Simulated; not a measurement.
# ZnGaAsSe: band gap against volume

ZnGaAsSe (space group R3m, No. 160), with a = 3.988 Å and c = 19.615 Å. The volume was set and the cell shape and atoms relaxed; bands by Quantum ESPRESSO with PBEsol. The gap is that between the band edges, searched over the whole zone.

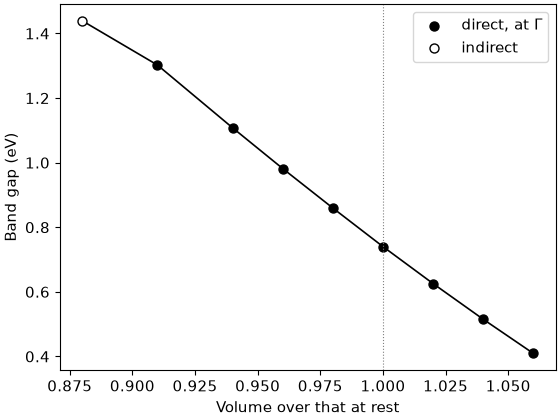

Around the cell at rest the gap narrows as the crystal expands: dE_g/d(ln V) is −5.8 eV, or 86 meV/GPa. Between V/V₀ = 0.88 and 0.91 the gap changes from indirect to direct, because the valleys move at different rates. The gap itself is probably too small, as PBEsol gaps mostly are. Spin–orbit coupling is left out. Whether ZnGaAsSe takes this structure at room conditions isn't tested here.

Unless a measurement is named, the values are calculated.

Wall times in the study that this comes from, which may hold more runs than are used here (Quantum ESPRESSO's pw.x, PBEsol, ZnGaAsSe, 4 atoms, cutoff 45 Ry), all on 8 MPI ranks of AMD EPYC 9R14 (Zen 4), shared host:

| run | k-mesh | dense mesh | runs | wall time |
| --- | --- | --- | --- | --- |
| SCF | 6×6×6 | – | 1 | 19 s |
| cell relaxation | 9×9×9 | – | 10 | 99 s to 4.8 min each |
| SCF | 9×9×9 | – | 1 | 46 s |
| states at fixed density | 12×12×12 | 12×12×12 | 9 | 39 to 49 s each |
| bands at fixed density | – | – | 18 | 14 to 44 s each |

Each time is that of one step. Some steps read the files of earlier runs, which need not all be listed here.

[This study's Quantum ESPRESSO runs used version 7.5.]
